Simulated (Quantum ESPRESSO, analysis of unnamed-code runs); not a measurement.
# Be2C (Fm-3m), nudged elastic band: V_Be hop (3.1 Å) (q = 0) (Quantum ESPRESSO), part 3 of 3

Aim: the barrier of one jump in Be2C (Fm-3m) at charge 0: V_Be hop (3.1 Å). The model is a cell of 48 host atoms with 1 Be taken out; Be is the atom that moves.

Quantum ESPRESSO 7.5; Quantum ESPRESSO plane-wave DFT, PBE, SSSP 1.3 efficiency PBE potentials; nudged elastic band between two relaxed defect structures.

So far: Starting point; Relaxation of the start point, charge 0; Relaxation of the end point, charge 0.

### Step 4. Nudged elastic band, charge 0

3 movable images are laid between the ends on straight lines. Each image feels the true force across the path and a spring force along it. The highest image is set to climb to the top of the path.

This step: Quantum ESPRESSO plane-wave DFT, PBE, SSSP 1.3 efficiency PBE potentials; nudged elastic band between two relaxed defect structures.

Contents of neb.in:

```
BEGIN
BEGIN_PATH_INPUT
&PATH
  restart_mode = 'from_scratch'
  string_method = 'neb'
  nstep_path = 45
  ds = 1.5
  opt_scheme = 'broyden'
  num_of_images = 5
  k_max = 0.3
  k_min = 0.2
  CI_scheme = 'auto'
  path_thr = 0.05
/
END_PATH_INPUT
BEGIN_ENGINE_INPUT
&CONTROL
  prefix = 'pwscf'
  outdir = './tmp'
  pseudo_dir = './pseudo'
  disk_io = 'low'
/
&SYSTEM
  ibrav = 0
  nat = 47
  ntyp = 2
  ecutwfc = 55
  ecutrho = 440
  nbnd = 98
  occupations = 'smearing'
  smearing = 'fd'
  degauss = 0.00073499
  nosym = .true.
/
&ELECTRONS
  conv_thr = 5d-08
  electron_maxstep = 100
  mixing_beta = 0.5
/
ATOMIC_SPECIES
Be     9.0122 be_pbe_v1.4.uspp.F.UPF
C     12.0110 C.pbe-n-kjpaw_psl.1.0.0.UPF
CELL_PARAMETERS angstrom
  -4.3323814406    4.3323814406    4.3323814406
   4.3323814406   -4.3323814406    4.3323814406
   4.3323814406    4.3323814406   -4.3323814406
BEGIN_POSITIONS
FIRST_IMAGE
ATOMIC_POSITIONS crystal
Be     0.0052901161    0.0063972667    0.2550407288
Be     0.0050520289    0.2589369342    0.0022273115
Be    -0.0021393107    0.5042750489    0.7455532954
Be    -0.0021669996    0.7487915302    0.5001990686
Be     0.2504390451    0.0042510801    0.0007758648
Be     0.2504262773    0.2515040744    0.7454215317
Be     0.2503800355    0.7488284070    0.2475498433
Be     0.5029856382    0.0014408449    0.7528098466
Be     0.4955410933    0.2515336034    0.5001901068
Be     0.4958211827    0.5043369264    0.2476782606
Be     0.5030384265    0.7569061584   -0.0017908650
Be     0.7507104209    0.0039194605    0.5001519969
Be     0.7525899854    0.2589905430    0.2549134870
Be     0.7500301729    0.5036483451   -0.0002812267
Be     0.7482426778    0.7568298854    0.7527127109
Be    -0.0000005998   -0.0027328762    0.7497061674
Be     0.0150084770    0.2622661811    0.5001804612
Be     0.0217032669    0.4973297891    0.2714320830
Be     0.0008648066    0.7477707417    0.0001640758
Be     0.2504466404   -0.0078919813    0.5001132858
Be     0.2504169388    0.2625141233    0.2649591171
Be     0.2504307649    0.4973073347   -0.0041277098
Be     0.2504053840    0.7261973046    0.7290753765
Be     0.4999912206   -0.0026284213    0.2497455452
Be     0.5009195442    0.2477674406    0.0001888619
Be     0.4857166388    0.4976967094    0.7354987986
Be     0.4790767391    0.7260059154    0.5002049890
Be     0.7547205459    0.0015931171    0.0044511377
Be     0.7503603366    0.2476952966    0.7505806615
Be     0.7462083231    0.4973331945    0.5001716711
Be     0.7505218332    0.7477657954    0.2506618323
C      0.0029887587    0.0042954683    0.0030442777
C      0.0006356218    0.2516526266    0.7476054768
C     -0.0132187005    0.5009865218    0.5002126556
C      0.0012048193    0.7495707820    0.2509720273
C      0.2504226255   -0.0012235486    0.7494428830
C      0.2503885034    0.2368175922    0.5001962642
C      0.2504073731    0.5009936164    0.2364177362
C      0.2504221828    0.7488651324   -0.0025083771
C      0.4996733077   -0.0011924748    0.5002173480
C      0.4978969475    0.2517662285    0.2504961199
C      0.5001749064    0.5014483311   -0.0026268763
C      0.5141084191    0.7646841699    0.7639060110
C      0.7532319253    0.0042594044    0.2527441341
C      0.7531159668    0.2515599948    0.0029359371
C      0.7475883980    0.5014332285    0.7499245371
C      0.7477155311    0.7488087055    0.5002051320
LAST_IMAGE
ATOMIC_POSITIONS crystal
Be    -0.0008199029    0.0003885762    0.2425690200
Be     0.2515998279    0.5056878158    0.4953286252
[... 14 atom lines left out ...]
Be    -0.0009355900    0.2461455448    0.4931905889
Be    -0.0009149528    0.4749033403    0.2261356623
[... 2 atom lines left out ...]
Be     0.2345911491    0.2466460641    0.2329572331
[... 5 atom lines left out ...]
Be     0.5032899568    0.7503809697    0.5017091155
Be     0.7639004353    0.0114038186   -0.0024927969
[... 3 atom lines left out ...]
C     -0.0008256761   -0.0142560756   -0.0025004987
[... 1 atom line left out ...]
C     -0.0008861091    0.4977253502    0.4948105257
[... 2 atom lines left out ...]
C      0.2488786318    0.2503312885    0.4946796116
C      0.2628395031    0.5135851462    0.2612275522
[... 6 atom lines left out ...]
C      0.7353291866    0.2498976258   -0.0025215708
[... 1 atom line left out ...]
C      0.7516304534    0.7531206416    0.5002652986
END_POSITIONS
K_POINTS gamma
END_ENGINE_INPUT
END
```

Started as:

```sh
> OMP_NUM_THREADS=1 mpirun -n 8 neb.x -ni 2 -inp neb.in > neb.out
```

Log:

```text
[shortened: banners, details of potentials and solvers, and blank lines are left out]
[banner, memory and clock lines left out]
     path-images division:  nimage    =       2
     file C.pbe-n-kjpaw_psl.1.0.0.UPF: wavefunction(s)  2S 2P renormalized
     file C.pbe-n-kjpaw_psl.1.0.0.UPF: wavefunction(s)  2S 2P renormalized
     initial path length           =  5.8513 bohr
     initial inter-image distance  =  1.4628 bohr
     string_method                 =    neb
     restart_mode                  =    from_scratch
     opt_scheme                    =    broyden
     num_of_images                 =    5
     nstep_path                    =    45
     CI_scheme                     =    auto
     first_last_opt                =    F
     use_freezing                  =    F
     ds                            =    1.5000 a.u.
     k_max                         =    0.3000 a.u.
     k_min                         =    0.2000 a.u.
     path_thr                      =    0.0500 eV / A
     ------------------------------ iteration   1 ------------------------------
     activation energy (->) =  14.754091 eV
     activation energy (<-) =  14.754096 eV
     image        energy (eV)        error (eV/A)        frozen
         1     -15934.8107665            0.015348            T
         2     -15929.8402486           10.470744            F
         3     -15920.0566759           37.770511            F
         4     -15929.8343982           10.500389            F
         5     -15934.8107717            0.010261            T
     climbing image =  3
     path length          =  5.851 bohr
     inter-image distance =  1.463 bohr
     ------------------------------ iteration   2 ------------------------------
     activation energy (->) =   7.324222 eV
     activation energy (<-) =   7.324227 eV
     image        energy (eV)        error (eV/A)        frozen
         1     -15934.8107665            0.015348            T
         2     -15930.9658322            7.904618            F
         3     -15927.4865446            7.362619            F
         4     -15930.9626412            7.916009            F
         5     -15934.8107717            0.010261            T
     climbing image =  3
     path length          =  5.983 bohr
[...]
------------------------------ iteration   3 ------------------------------
     activation energy (->) =   4.914446 eV
     activation energy (<-) =   4.914451 eV
     image        energy (eV)        error (eV/A)        frozen
         1     -15934.8107665            0.015348            T
         2     -15932.1268213            3.249053            F
         3     -15929.8963203            4.540430            F
         4     -15932.1246054            3.247107            F
         5     -15934.8107717            0.010261            T
     climbing image =  3
     path length          =  6.142 bohr
[...]
------------------------------ iteration   4 ------------------------------
     activation energy (->) =   3.813439 eV
     activation energy (<-) =   3.813444 eV
     image        energy (eV)        error (eV/A)        frozen
         1     -15934.8107665            0.015348            T
         2     -15932.6364328            1.792041            F
         3     -15930.9973278            2.138852            F
         4     -15932.6345348            1.794615            F
         5     -15934.8107717            0.010261            T
     climbing image =  3
     path length          =  6.422 bohr
[...]
------------------------------ iteration   5 ------------------------------
     activation energy (->) =   3.448150 eV
     activation energy (<-) =   3.448155 eV
     image        energy (eV)        error (eV/A)        frozen
         1     -15934.8107665            0.015348            T
         2     -15932.7998344            0.766241            F
         3     -15931.3626168            0.957520            F
         4     -15932.7977063            0.767386            F
         5     -15934.8107717            0.010261            T
     climbing image =  3
     path length          =  6.712 bohr
[...]
------------------------------ iteration   6 ------------------------------
     activation energy (->) =   3.402935 eV
     activation energy (<-) =   3.402940 eV
     image        energy (eV)        error (eV/A)        frozen
         1     -15934.8107665            0.015348            T
         2     -15932.8716915            1.218456            F
         3     -15931.4078317            1.478367            F
         4     -15932.8697160            1.220704            F
         5     -15934.8107717            0.010261            T
     climbing image =  3
     path length          =  6.554 bohr
[...]
------------------------------ iteration   7 ------------------------------
     activation energy (->) =   3.264107 eV
     activation energy (<-) =   3.264113 eV
     image        energy (eV)        error (eV/A)        frozen
         1     -15934.8107665            0.015348            T
         2     -15932.9316375            0.848102            F
         3     -15931.5466591            1.065799            F
         4     -15932.9296318            0.849437            F
         5     -15934.8107717            0.010261            T
     climbing image =  3
     path length          =  6.660 bohr
[...]
------------------------------ iteration   8 ------------------------------
     activation energy (->) =   3.129199 eV
     activation energy (<-) =   3.129204 eV
     image        energy (eV)        error (eV/A)        frozen
         1     -15934.8107665            0.015348            T
         2     -15933.0118979            0.293491            F
         3     -15931.6815673            0.599713            F
         4     -15933.0097394            0.294661            F
         5     -15934.8107717            0.010261            T
     climbing image =  3
     path length          =  6.812 bohr
[...]
------------------------------ iteration   9 ------------------------------
     activation energy (->) =   3.080934 eV
     activation energy (<-) =   3.080939 eV
     image        energy (eV)        error (eV/A)        frozen
         1     -15934.8107665            0.015348            T
         2     -15933.0547304            0.165402            F
         3     -15931.7298322            0.316679            F
         4     -15933.0524883            0.164244            F
         5     -15934.8107717            0.010261            T
     climbing image =  3
     path length          =  6.904 bohr
[...]
------------------------------ iteration  10 ------------------------------
     activation energy (->) =   3.049075 eV
     activation energy (<-) =   3.049081 eV
     image        energy (eV)        error (eV/A)        frozen
         1     -15934.8107665            0.015348            T
         2     -15933.0843530            0.137062            F
         3     -15931.7616911            0.169480            F
         4     -15933.0820645            0.136641            F
         5     -15934.8107717            0.010261            T
     climbing image =  3
     path length          =  7.039 bohr
[...]
------------------------------ iteration  11 ------------------------------
     activation energy (->) =   3.046227 eV
     activation energy (<-) =   3.046232 eV
     image        energy (eV)        error (eV/A)        frozen
         1     -15934.8107665            0.015348            T
         2     -15933.0886325            0.094362            F
         3     -15931.7645397            0.080426            F
         4     -15933.0863637            0.094415            F
         5     -15934.8107717            0.010261            T
     climbing image =  3
     path length          =  7.021 bohr
[...]
------------------------------ iteration  12 ------------------------------
     activation energy (->) =   3.040656 eV
     activation energy (<-) =   3.040661 eV
     image        energy (eV)        error (eV/A)        frozen
         1     -15934.8107665            0.015348            T
         2     -15933.0949317            0.052595            F
         3     -15931.7701106            0.076641            F
         4     -15933.0926896            0.053625            F
         5     -15934.8107717            0.010261            T
     climbing image =  3
     path length          =  7.042 bohr
[...]
------------------------------ iteration  13 ------------------------------
     activation energy (->) =   3.037547 eV
     activation energy (<-) =   3.037552 eV
     image        energy (eV)        error (eV/A)        frozen
         1     -15934.8107665            0.015348            T
         2     -15933.0967926            0.050092            F
         3     -15931.7732199            0.058028            F
         4     -15933.0945587            0.050320            F
         5     -15934.8107717            0.010261            T
     climbing image =  3
     path length          =  7.063 bohr
[...]
------------------------------ iteration  14 ------------------------------
     activation energy (->) =   3.036810 eV
     activation energy (<-) =   3.036816 eV
     image        energy (eV)        error (eV/A)        frozen
         1     -15934.8107665            0.015348            T
         2     -15933.0958470            0.034818            F
         3     -15931.7739562            0.041607            F
         4     -15933.0936357            0.034790            F
         5     -15934.8107717            0.010261            T
     climbing image =  3
     path length          =  7.069 bohr
     inter-image distance =  1.767 bohr
     neb: convergence achieved in  14 iterations
```

Images along the path:

```
image  path (Å)  energy (eV)      Be2: x, y, z (Å)
    0     0.000       0.0000  1.110, -1.090, 1.134
    1     1.027       1.7149  1.642, -0.540, 0.679
    2     1.871       3.0368  2.173, -0.017, 0.430
    3     2.715       1.7171   2.696, 0.513, 0.679
    4     3.741       0.0000   3.247, 1.045, 1.135
```

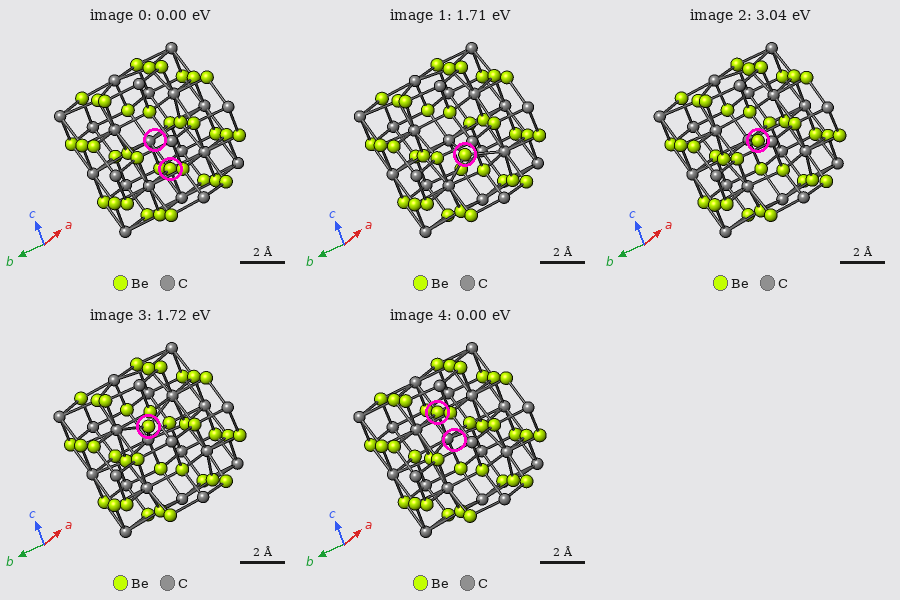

Images along the path; Be2 is ringed. A ring with no atom in it marks the middle of the ideal hop.

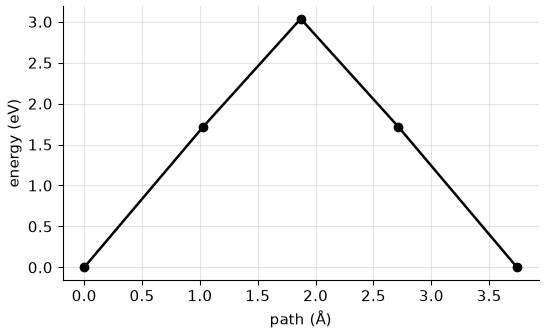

Energy along the path.

Numbers from this step:

| Quantity | Value |
| --- | --- |
| barrier forward | 3.037 eV |
| barrier backward | 3.037 eV |
| end less start | -5.21e-6 eV |
| hop length | 3.021 Å |

The band met its tolerance of 0.05 eV/Å after 14 iterations, with image 2 on top (the start counts as 0). Be2, which moves farthest between the ends, has 4 C at 1.81 to 1.91 Å nearest at the start and 1 C at 1.77 Å and 2 Be at 1.82 to 1.85 Å at the top.

### Step 5. What came out

```
barrier forward                         : 3.04 eV
barrier backward                        : 3.04 eV
end less start                          : 0.00 eV
hop length                              : 3.02 Å
band iterations, as the log counts them : 14
```

The top of the band lies 3.04 eV above the start and 3.04 eV above the end, which are alike in energy and neighbours. With an assumed prefactor of 1e13 per second it gives one hop a second along this one path at about 1180 K; whether such hops link up through the crystal wasn't checked. The order of the top as a saddle was not checked for all atoms, so a bent path could be lower. What this leaves open: sampling at the zone centre alone can move energies of charged and open-shell states by tenths of an eV or more in cells of this size; periodic copies of the defect are only 7.5 Å apart.

[Logs are printed without paths, hosts, clocks, repeated set-up lines and the standing remarks that a program may print on its own settings, such as how far it seeks lower states.]

[Hosts, paths, dates, database ids (printed as entryN), source tags and the programs' standing remarks are cut or masked in the printed files.]
